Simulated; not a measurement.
# TiPd (Pm-3m): following an unstable mode, part 2 of 3

Aim: this structure of TiPd (Pm-3m) is to be tested for unstable modes, and one is followed downhill.

DFT PBEsol, scalar-relativistic, plane waves, PAW; PAW set soft_1.

So far, highest frequency on the path or at a solved wavevector (cm⁻¹): step 2 (the dispersion) 246. Also lowest frequency on the path (cm⁻¹): step 2 -89.0.

### Step 4. The mode frozen in, largest atomic shift 0.14 Å

The atoms are moved along the unstable eigenvector, the largest shift by 0.14 Å, with the cell fixed.

The input, input.yaml:

```yaml
crystal:
  lattice:
    - [-3.1319259469, 0.0, 3.1319259469]
    - [-3.1319259469, 3.1319259469, 0.0]
    - [-6.2638518938, -3.1319259469, -3.1319259469]
  atoms:
    - { symbol: Ti, position: [0.8814520234, 0.8814520234, 0.3556439299] }
    - { symbol: Ti, position: [0.625, 0.625, 0.125] }
    - { symbol: Ti, position: [0.3685479766, 0.3685479766, 0.8943560701] }
    - { symbol: Ti, position: [0.125, 0.125, 0.625] }
    - { symbol: Pd, position: [0.2436872979, 0.2436872979, 0.2689381062] }
    - { symbol: Pd, position: [0.0063127021, 0.0063127021, -0.0189381062] }
    - { symbol: Pd, position: [0.7563127021, 0.7563127021, 0.7310618938] }
    - { symbol: Pd, position: [0.4936872979, 0.4936872979, 0.5189381062] }
kpoints:
  mp_grid: { grid: [10, 10, 10] }
hamiltonian:
  xc: pbesol
  pseudopotentials: { kind: paw, paw: { folder: soft_1 }, xc_functional: pbe }
scf:
  occupations: { method: methfessel_paxton, width: 0.2 }
output:
  forces: true
  stress: true
  eigenvalues: true
```

The run is started by

```
dft run input.yaml --threads 4 --pin off --max-ram 10240MiB --backend cpu --events-out ev --progress --plain --runs-dir out
```

Numbers of over 12 decimals in the logs are rounded to 6 here.

The log of the run:

```text
[...]
Crystal: 8 atoms, lattice volume = 122.884 Å³
Basis set: ecut = 420 eV, 2437 PW (Γ), exchange–correlation on 60×60×108 points (8 copies of the dense FFT grid, shifted against one another)
Bands: 72, of which v1, the nominal top of the filled ones, is band 60 counted from 1 (59 counted from 0)
Symmetry: 12 space group operations
[...]
k-points: 116 of 1000
[...]
k-point 0: bands = [... 56 lower, 15.8613, 15.9381, 17.9569, 17.9569, 17.9612, 17.9612, 18.0937, 18.0937, ... 8 higher]
  k-point 1: bands = [... 56 lower, 16.0197, 16.0197, 17.8616, 17.8616, 18.0002, 18.0002, 18.0742, 18.0742, ... 8 higher]
  k-point 2: bands = [... 56 lower, 16.2633, 16.2633, 17.7081, 17.7081, 17.9974, 17.9974, 18.0379, 18.0379, ... 8 higher]
  k-point 115: bands = [... 56 lower, 17.0329, 17.2194, 17.4094, 17.5017, 17.6895, 17.7743, 17.9321, 18.1317, ... 8 higher]
[key lines of the parts left out:]
SCF converged after 11 iterations
Free energy (F): -37526.348191 eV
Fermi energy:    17.630557 eV
P = ⅓ Tr σ = -0.1009 GPa (-1.009 kbar)
```

Elapsed: 22 s, on 4 threads of Arm Neoverse V1, shared host; peak memory 1 GiB; 86 s of CPU time.

Numbers from this step:

```
pressure                         : -0.1009 GPa
energy from the undistorted cell : -10.28 meV/atom
```

The energy, extrapolated to zero smearing, is -10.28 meV/atom against the undistorted cell.

The run ends at a pressure of -0.10 GPa, with forces up to 0.26 eV/Å.

### Step 5. Energy along the mode, all amplitudes (two of the runs are shown above)

An imaginary frequency means negative curvature, so the energy should fall and then rise again as anharmonic terms take over.

This step gave:

```yaml
depth_at_the_lowest_point_sampled: 10.28 meV/atom
largest_atomic_shift_at_that_point: 0.14 Å
```

Energy from the parent against largest atomic shift:

| largest atomic shift (Å) | energy from the parent (meV/atom) |
| --- | --- |
| 0.000 | 0 |
| 0.040 | -1.37 |
| 0.080 | -4.91 |
| 0.140 | -10.3 |
| 0.220 | -6.74 |
| 0.320 | 27.8 |

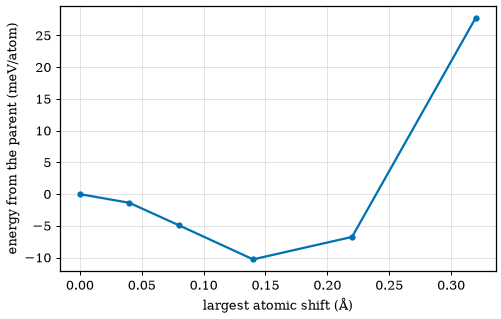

Energy from the parent against largest atomic shift.

Displacement at unit largest shift by atom:

| atom | x (Å) | y (Å) | z (Å) | size |
| --- | --- | --- | --- | --- |
| Ti1 | 0.577 | 0.577 | 0.577 | 0.999 |
| Ti2 | 0.000 | 0.000 | 0.000 | 0.000 |
| Ti3 | -0.577 | -0.577 | -0.577 | 0.999 |
| Ti4 | 0.000 | 0.000 | 0.000 | 0.000 |
| Pd5 | -0.565 | -0.565 | -0.565 | 0.979 |
| Pd6 | 0.565 | 0.565 | 0.565 | 0.979 |
| Pd7 | 0.565 | 0.565 | 0.565 | 0.979 |
| Pd8 | -0.565 | -0.565 | -0.565 | 0.979 |

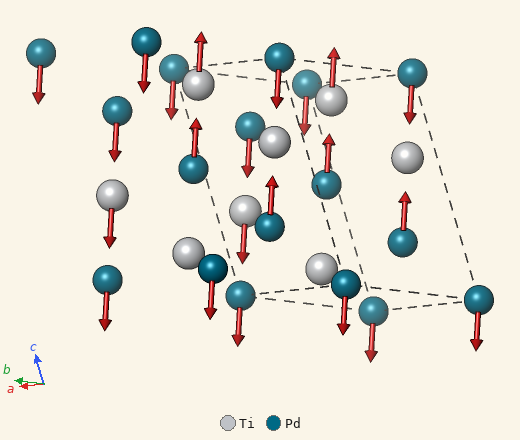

Displacement at unit largest shift as arrows, the longest 0.999 Å. 1×2×1 cells are drawn. Some periodic images of atoms are drawn too.

The lowest of the steps tried is at 0.14 Å, 10.3 meV/atom below the parent; the bottom of the well need not coincide with a step.

### Step 6. Relaxation from the frozen mode

Starting from the lowest point found, all atoms and the cell are let go, so that strain and other modes of the same symmetry can join in.

input.yaml, as its differences from that of step 4:

```diff
@@ -25 +25,6 @@
   eigenvalues: true
+relax:
+  adjacent_minimum: "off"
+  f_tol: 0.002
+  max_steps: 120
+  cell: { stress_tol: 0.03 }
```

The log of the run:

```text
[...]
Crystal: 8 atoms, lattice volume = 122.884 Å³
Basis set: ecut = 420 eV, 2437 PW (Γ), exchange–correlation on 60×60×108 points (8 copies of the dense FFT grid, shifted against one another)
Bands: 72, of which v1, the nominal top of the filled ones, is band 60 counted from 1 (59 counted from 0)
Symmetry: 12 space group operations
[...]
k-points: 116 of 1000
[...]
SCF iter   1: F=—  HF=-37586.929996 eV  |F-HF|=—  |Δ(HF+E_count)|=         —  Δρ=6.44e-1  dr2=8.92e2  ethr=3.10e-3  ⟨swp⟩=3.7  Hψ=23075  notcnv=0
[...]
SCF iter  11: F=-37526.348191 eV  HF=-37526.348191 eV  |F-HF|=6.87e-9  |Δ(HF+E_count)|=   7.48e-8  S|Δr|=    0.00e0  Δρ=1.94e-6  dr2=7.87e-9  ethr=8.33e-11  ⟨swp⟩=8.7  Hψ=31196  notcnv=0
SCF 1 converged in 11 iterations: F = -37526.348191 eV  dr2 = 7.87e-9
[...]
relax step   1: F+E_penalty+E_count = -37526.34819112 eV  Δ(F+E_penalty+E_count) = +0.000e0 eV  max|allowed force component| = 1.481e-1 eV/Å  Δτ_max = 0.0000 Å  P = -0.101 GPa  Ω = 122.884 Å³  (11 SCF iters, dr2 threshold 1.00e-7 eV, accepted)
Crystal: 8 atoms, lattice volume = 122.963 Å³
[...]
SCF iter   6: F=-37526.363895 eV  HF=-37526.363895 eV  |F-HF|=1.39e-7  |Δ(HF+E_count)|=   5.23e-7  S|Δr|=    0.00e0  Δρ=1.10e-5  dr2=1.95e-7  ethr=6.67e-10  ⟨swp⟩=4.3  Hψ=31917  notcnv=0
SCF 2 converged in 6 iterations: F = -37526.363895 eV  dr2 = 1.95e-7
relax step   2: F+E_penalty+E_count = -37526.36389456 eV  Δ(F+E_penalty+E_count) = -1.570e-2 eV  max|allowed force component| = 9.220e-2 eV/Å  Δτ_max = 0.0306 Å  P = -0.176 GPa  Ω = 122.963 Å³  energy of the carried Pulay correction = -2.237e-5 eV  (6 SCF iters, dr2 threshold 8.00e-7 eV, accepted)
Crystal: 8 atoms, lattice volume = 122.807 Å³
Basis set: ecut = 420 eV, 2425 PW (Γ), exchange–correlation on 60×60×108 points (8 copies of the dense FFT grid, shifted against one another)
[...]
SCF iter   7: F=-37526.375024 eV  HF=-37526.375024 eV  |F-HF|=5.57e-8  |Δ(HF+E_count)|=   1.69e-6  S|Δr|=    0.00e0  Δρ=1.18e-5  dr2=1.63e-7  ethr=4.43e-10  ⟨swp⟩=5.6  Hψ=33649  notcnv=0
SCF 3 converged in 7 iterations: F = -37526.375024 eV  dr2 = 1.63e-7
relax step   3: F+E_penalty+E_count = -37526.37502384 eV  Δ(F+E_penalty+E_count) = -1.113e-2 eV  max|allowed force component| = 6.973e-2 eV/Å  Δτ_max = 0.0825 Å  P = +0.240 GPa  Ω = 122.807 Å³  energy of the carried Pulay correction = +2.160e-5 eV  (7 SCF iters, dr2 threshold 5.31e-7 eV, accepted)
[...]
relax step   4: F+E_penalty+E_count = -37526.37815261 eV  Δ(F+E_penalty+E_count) = -3.129e-3 eV  max|allowed force component| = 2.287e-2 eV/Å  Δτ_max = 0.0308 Å  P = -0.227 GPa  Ω = 123.034 Å³  energy of the carried Pulay correction = -4.234e-5 eV  (7 SCF iters, dr2 threshold 3.04e-7 eV, accepted)
[...]
relax step   5: F+E_penalty+E_count = -37526.37816752 eV  Δ(F+E_penalty+E_count) = -1.491e-5 eV  max|allowed force component| = 6.435e-3 eV/Å  Δτ_max = 0.0026 Å  P = +0.443 GPa  Ω = 122.565 Å³  energy of the carried Pulay correction = +9.010e-5 eV  (5 SCF iters, dr2 threshold 2.33e-7 eV, rejected (line search))
[...]
relax step   6: F+E_penalty+E_count = -37526.37850325 eV  Δ(F+E_penalty+E_count) = -3.506e-4 eV  max|allowed force component| = 1.039e-2 eV/Å  Δτ_max = 0.0027 Å  P = -0.074 GPa  Ω = 122.934 Å³  energy of the carried Pulay correction = -1.420e-5 eV  (8 SCF iters, accepted)
[...]
relax step   7: F+E_penalty+E_count = -37526.37859317 eV  Δ(F+E_penalty+E_count) = -8.992e-5 eV  max|allowed force component| = 1.015e-3 eV/Å  Δτ_max = 0.0033 Å  P = -0.012 GPa  Ω = 122.898 Å³  energy of the carried Pulay correction = -4.089e-6 eV  (6 SCF iters, dr2 threshold 3.01e-8 eV, accepted)
[...]
SCF iter   5: F=-37526.378565 eV  HF=-37526.378565 eV  |F-HF|=0.00e0  |Δ(HF+E_count)|=    0.00e0  S|Δr|=    0.00e0  Δρ=6.02e-8  dr2=1.11e-11  ethr=1.00e-12  ⟨swp⟩=4.0  Hψ=34527  notcnv=0
SCF 8 converged in 5 iterations: F = -37526.378565 eV  dr2 = 1.11e-11
relax step   8: F+E_penalty+E_count = -37526.37856462 eV  Δ(F+E_penalty+E_count) = +2.854e-5 eV  max|allowed force component| = 1.050e-3 eV/Å  Δτ_max = 0.0000 Å  P = -0.013 GPa  Ω = 122.898 Å³  stress off target by 1.86e-2 GPa  SCF on the basis re-selected at this cell (its energy is not comparable with the rows above)  (5 SCF iters)
basis re-selected at this cell: Δ(F+E_penalty+E_count) = +2.854e-5 eV, ΔP = -0.001 GPa vs the last step (what re-selecting the basis moved, of the pressure what is left beyond the Pulay correction that the steps carried, after the strain that the cell walked since its last selection, with what the two solves' SCF thresholds leave and, on support functions, any second-order correction that the steps lacked; it is no m [...]
SCF converged after 5 iterations
[...]
Free energy (F): -37526.378565 eV
[...]
Internal energy: -37526.388626 eV  (E = F + TS)
E sigma→0 (E₀):  -37526.381080 eV
Entropy (-TS):   0.010062 eV (1.258 meV/atom)
Fermi energy:    17.614606 eV
[...]
--- Forces (eV/Å), atoms counted from 1 ---
  atom   1  Ti    -0.00051139    -0.00051139    -0.00051139
  atom   2  Ti    -0.00000000     0.00000000     0.00000000
  atom   3  Ti     0.00051139     0.00051139     0.00051139
  atom   4  Ti    -0.00000000     0.00000000    -0.00000000
  atom   5  Pd     0.00104985     0.00104985     0.00104985
  atom   6  Pd    -0.00104985    -0.00104985    -0.00104985
  atom   7  Pd    -0.00010465    -0.00010465    -0.00010465
  atom   8  Pd     0.00010465     0.00010465     0.00010465
  max |Σ_I F_I| component: 3.69e-18 eV/Å
--- Stress (GPa, compression-positive) ---
       -0.012613       0.006022       0.006022
        0.006022      -0.012613       0.006022
        0.006022       0.006022      -0.012613
  P = ⅓ Tr σ = -0.0126 GPa (-0.126 kbar)
--- Band table (eV; the first three rows and the last of 116) ---
  k-point 0: bands = [... 56 lower, 15.9063, 15.9577, 17.8761, 17.8761, 17.8822, 17.8822, 18.1110, 18.1110, ... 8 higher]
  k-point 1: bands = [... 56 lower, 16.0371, 16.0371, 17.7946, 17.7946, 17.9247, 17.9247, 18.0764, 18.0764, ... 8 higher]
  k-point 2: bands = [... 56 lower, 16.2650, 16.2650, 17.6635, 17.6635, 17.9399, 17.9399, 18.0096, 18.0096, ... 8 higher]
  k-point 115: bands = [... 56 lower, 16.9439, 17.1467, 17.3255, 17.4444, 17.6968, 17.8618, 17.9408, 18.1017, ... 8 higher]
--- Relaxed structure (7 steps of the walk, 6 accepted, 1 SCFs on fresh bases) ---
  F+E_penalty+E_count = -37526.37856462 eV   max|allowed force component| = 1.050e-3 eV/Å   (the final SCF, on the basis selected at the relaxed cell)
  cell:  # Å, volume = 122.8982 Å³
    - [-3.117166, 1.734723475976807e-18, 3.117166]
    - [-3.117166, 3.117166, 1.734723475976807e-18]
    - [-6.294148, -3.176982, -3.176982]
  atoms:
    - { symbol: Ti, position: [0.883719, 0.883719, 0.348844] }
    - { symbol: Ti, position: [0.625000, 0.625, 0.125000] }
    - { symbol: Ti, position: [0.366281, 0.366281, 0.901156] }
    - { symbol: Ti, position: [0.125000, 0.125000, 0.625] }
    - { symbol: Pd, position: [0.239615, 0.239615, 0.281155] }
    - { symbol: Pd, position: [0.010385, 0.010385, -0.031155] }
    - { symbol: Pd, position: [0.755601, 0.755601, 0.733196] }
    - { symbol: Pd, position: [0.494399, 0.494399, 0.516804] }
```

Wall time 2.4 min (4 threads); peak memory 1 GiB.

Relaxation path:

| step | energy less that of the first step (eV) | largest force component (eV/Å) | pressure (GPa) | volume (Å³) |
| --- | --- | --- | --- | --- |
| 1 | 0.0000 | 0.1481 | -0.10 | 122.88 |
| 2 | -0.0157 | 0.0922 | -0.18 | 122.96 |
| 3 | -0.0268 | 0.0697 | 0.24 | 122.81 |
| 4 | -0.0300 | 0.0229 | -0.23 | 123.03 |
| 5 | -0.0300 | 0.0064 | 0.44 | 122.57 |
| 6 | -0.0303 | 0.0104 | -0.07 | 122.93 |
| 7 | -0.0304 | 0.0010 | -0.01 | 122.90 |
| 8* | -0.0304 | 0.0010 | -0.01 | 122.90 |

Relaxation steps marked * repeat the geometry before them on a plane-wave basis chosen anew for their cell, so energy and pressure can jump there. Relaxation step 5 was tried and not accepted.

The run keeps the 12 symmetry operations that it works with, so distortions that break them were not tested.

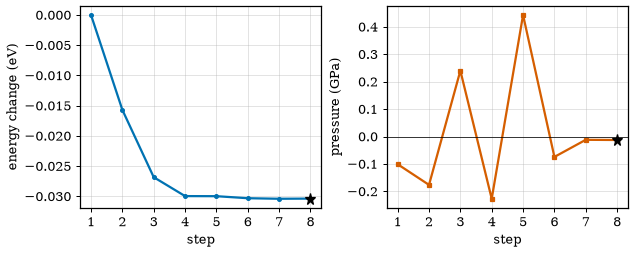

Energy and pressure along the relaxation. Stars mark steps on a basis chosen anew.

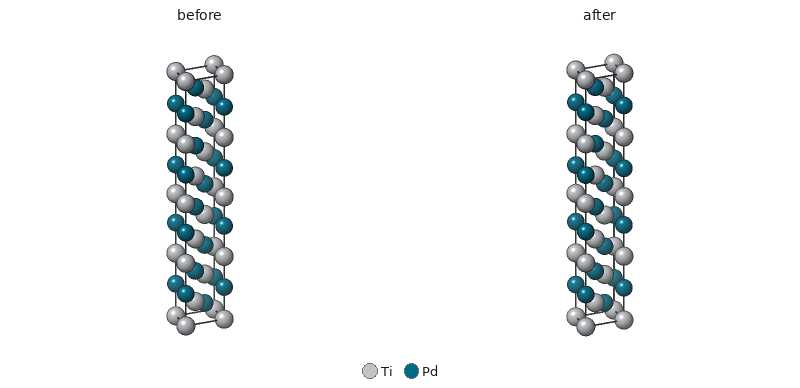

The structure before and after the relaxation, drawn at the same scale.

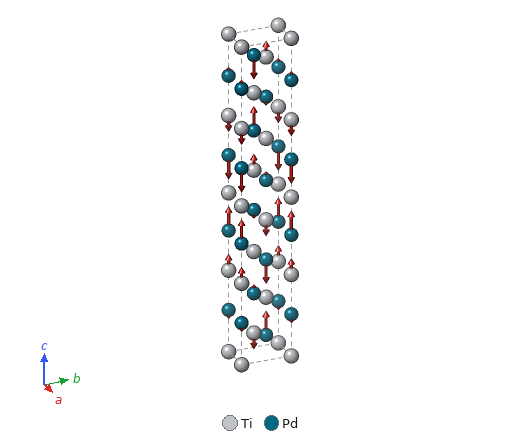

Displacements in the relaxation, exaggerated, measured against the changing cell; the longest in the cell stands for 0.09 Å. Some periodic images of atoms are drawn too.

| conventional cell, symmetrised | before | after | change |
| --- | --- | --- | --- |
| a (Å) | 4.429 | 4.408 | -0.5 % |
| b (Å) | 4.429 | 4.408 | -0.5 % |
| c (Å) | 21.699 | 21.907 | +1.0 % |
| volume (Å³/atom) | 15.36 | 15.36 | +0.0 % |

The atoms that moved most (Å, as changes of fractional coordinates times the final cell):

| atom | dx | dy | dz | length |
| --- | --- | --- | --- | --- |
| Pd6 | 0.052 | 0.052 | 0.052 | 0.089 |
| Pd5 | -0.052 | -0.052 | -0.052 | 0.089 |
| Ti1 | 0.029 | 0.029 | 0.029 | 0.050 |
| Ti3 | -0.029 | -0.029 | -0.029 | 0.050 |
| Pd8 | 0.009 | 0.009 | 0.009 | 0.016 |
| Pd7 | -0.009 | -0.009 | -0.009 | 0.016 |

This step gave:

```yaml
pressure: -0.01261 GPa
```

The distorted start has space group R-3m; the relaxation ends in R-3m.

### Step 7. The new phase in its own primitive cell

The relaxed structure is symmetrised, reduced to its primitive cell and relaxed tightly, as its phonons need.

input.yaml, the sections that differ from step 6:

```yaml
crystal:
  lattice:
    - [2.204169262, 1.2725777167, 7.3023913087]
    - [-2.204169262, 1.2725777167, 7.3023913087]
    - [0.0, -2.5451554335, 7.3023913087]
  atoms:
    - { symbol: Ti, position: [0.2587187908, 0.2587187908, 0.2587187908] }
    - { symbol: Ti, position: [0.0, 0.0, 0.0] }
    - { symbol: Ti, position: [0.7412812092, 0.7412812092, 0.7412812092] }
    - { symbol: Ti, position: [0.5, 0.5, 0.5] }
    - { symbol: Pd, position: [0.6146150217, 0.6146150217, 0.6146150217] }
    - { symbol: Pd, position: [0.3853849783, 0.3853849783, 0.3853849783] }
    - { symbol: Pd, position: [0.1306013795, 0.1306013795, 0.1306013795] }
    - { symbol: Pd, position: [0.8693986205, 0.8693986205, 0.8693986205] }
kpoints:
  mp_grid: { grid: [9, 9, 9] }
relax:
  adjacent_minimum: "off"
  f_tol: 0.001
  max_steps: 60
  cell: { stress_tol: 0.01 }
# hamiltonian, scf, output: as in step 6
```

The log of the run:

```text
[...]
atoms:
    - { symbol: Ti, position: [0.258837, 0.258837, 0.258837] }
    - { symbol: Ti, position: [0, 0, 0] }
    - { symbol: Ti, position: [0.741163, 0.741163, 0.741163] }
    - { symbol: Ti, position: [0.500000, 0.500000, 0.5] }
    - { symbol: Pd, position: [0.614522, 0.614522, 0.614522] }
    - { symbol: Pd, position: [0.385478, 0.385478, 0.385478] }
    - { symbol: Pd, position: [0.130588, 0.130588, 0.130588] }
    - { symbol: Pd, position: [0.869412, 0.869412, 0.869412] }
[key lines of the parts left out:]
SCF converged after 4 iterations
Free energy (F): -37526.379807 eV
Fermi energy:    17.614755 eV
P = ⅓ Tr σ = -0.0026 GPa (-0.026 kbar)
```

Elapsed: 77 s, on 4 threads; peak memory 0.9 GiB; 5.1 min of CPU time.

Little changed from the start: no atom moved by 0.005 Å and no cell edge by 0.1 %.

Numbers from this step:

```yaml
pressure: -0.002572 GPa
```

The largest force component left is 0.28 meV/Å and the pressure is -0.003 GPa, within the tolerances set. The cell now holds 15.36 Å³/atom.

[end of part 2 of 3]

[Logs are printed without paths, hosts, clocks, repeated set-up lines and the standing remarks that a program may print on its own settings, such as how far it seeks lower states.]

[Hosts, paths, dates, database ids (printed as entryN), source tags and the programs' standing remarks are cut or masked in the printed files.]
